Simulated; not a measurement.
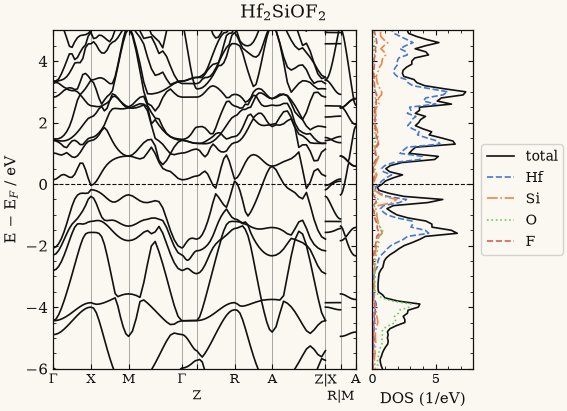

Band structure and density of states. Energies are counted from the Fermi level. The partial curves are projected on Löwdin-orthogonalised atomic shells.

> Which Bravais lattice do the labels of the path belong to?

A primitive tetragonal lattice: the path Γ–X–M–Γ–Z–R–A–Z|X–R|M–A runs through the special points of its Brillouin zone.

Input of the run:

```
crystal:
  lattice:
    - [3.1781957511, 0.0, 0.0]
    - [0.0, 3.1781957511, 0.0]
    - [0.0, 0.0, 7.9408751545]
  atoms:
    - { symbol: Hf, position: [0.5, 0.0, 0.3378262868] }
    - { symbol: Hf, position: [0.0, 0.5, 0.6621737132] }
    - { symbol: Si, position: [0.5, 0.5, 0.0] }
    - { symbol: O, position: [0.0, 0.0, 0.0] }
    - { symbol: F, position: [0.5, 0.0, 0.7077188257] }
    - { symbol: F, position: [0.0, 0.5, 0.2922811743] }
basis:
  ecutwfc: 420
kpoints:
  mp_grid: { grid: [12, 12, 6] }
  band_path:
    path:
      - [[0.0, 0.0, 0.0], [0.0, 0.5, 0.0], [0.5, 0.5, 0.0], [0.0, 0.0, 0.0], [0.0, 0.0, 0.5], [0.0, 0.5, 0.5], [0.5, 0.5, 0.5], [0.0, 0.0, 0.5]]
      - [[0.0, 0.5, 0.0], [0.0, 0.5, 0.5]]
      - [[0.5, 0.5, 0.0], [0.5, 0.5, 0.5]]
    npoints: 14
hamiltonian:
  xc: pbe
scf:
  occupations: { method: gaussian, width: 0.1 }
  n_extra_bands: 15
output:
  forces: true
  stress: true
  eigenvalues: true
  populations: true
  dos: { projected: true, de: 0.02, nscf_kmesh: { grid: [15, 15, 8] } }
  bader: true
  write_density: true
  write_potential: true
  elf: true
  volumetric_format: npy
```

Command:
```bash
dft run input.yaml --threads 1 --pin off --max-ram 2560MiB --backend cpu --events-out ev --progress --plain --runs-dir out
```

> Is there a gap at the Fermi level?

A metal: 2 bands cross the Fermi level along this path.

> What is the density of states at the Fermi level?

The density of states at the Fermi level isn't well fixed here: it changes fast, and within 0.3 eV it runs from 0.38 to 2.4 per eV and cell.

> Which levels at Z lie nearest to the Fermi level?

At Z the nearest levels lie 1.79 eV below and 0.26 eV above the Fermi level.

> By band count a gap could open at this filling. What closes it?

The last band that the electron count would fill rises to 0.70 eV above the Fermi level between M and A, leaving holes there, and the next band dips to 0.14 eV below it between A and Z, holding electrons: an overlap of 0.84 eV.

The structure is an invented one, so it need not be a known or stable phase. Spin-orbit coupling is left out, which matters for Hf.

Time and hardware: the PBE single point behind this (6 atoms in its input) took 5.3 min of wall time on one thread of Intel Xeon at 2.5 GHz (Skylake/Cascade Lake), with a peak memory of 0.78 GiB. The host was shared with other jobs. The program was a development build.
